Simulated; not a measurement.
# Band structure of ZrSe₂

ZrSe₂, trigonal, space group P3̄m1 (No. 164); a = 3.798 Å and c = 6.192 Å. These bands were taken from a PBE calculation by the program (a plane-wave cutoff of 420 eV and 12 × 12 × 6 k-points). Dots are the computed points. Zero is the top of the valence band.

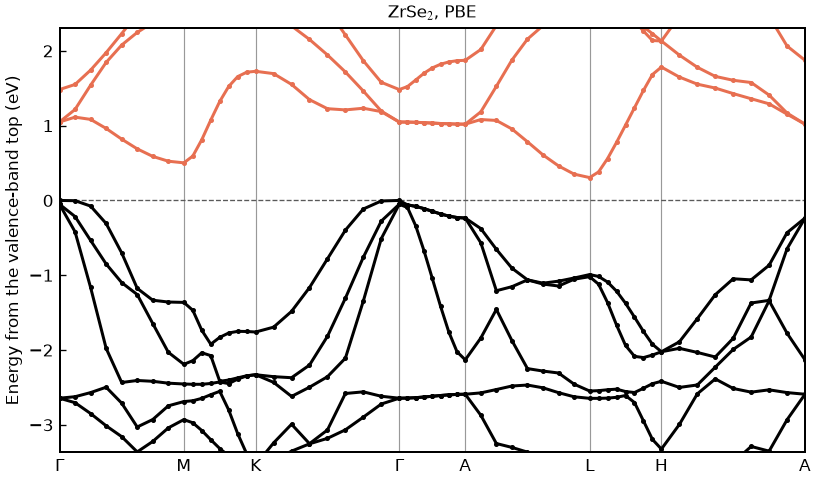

Along this path the valence-band top lies at Γ and the conduction-band bottom at L. The gap between them is 0.31 eV and indirect; the smallest vertical gap is 1.05 eV, at Γ. Gaps from PBE tend to fall short of measured ones, often by a third or more. The run leaves out spin–orbit coupling, which splits some of these bands by up to a few tenths of an eV.

| point | highest filled (eV) | lowest empty (eV) | difference (eV) |
| --- | --- | --- | --- |
| Γ | 0.00 | 1.05 | 1.05 |
| M | −1.36 | 0.50 | 1.87 |
| K | −1.76 | 1.73 | 3.49 |
| A | −0.24 | 1.02 | 1.26 |
| L | −0.99 | 0.31 | 1.30 |
| H | −2.02 | 1.78 | 3.81 |

Wall times of the underlying runs (PBE, ZrSe2, 3 atoms, k-mesh 12×12×6, cutoff 420 eV), all on 4 threads of Arm Neoverse V1, shared host:

| run | dense mesh | wall time |
| --- | --- | --- |
| SCF | – | 5.7 s |
| SCF, dense-mesh levels and bands, from a saved state | 18×18×10 | 14 s |
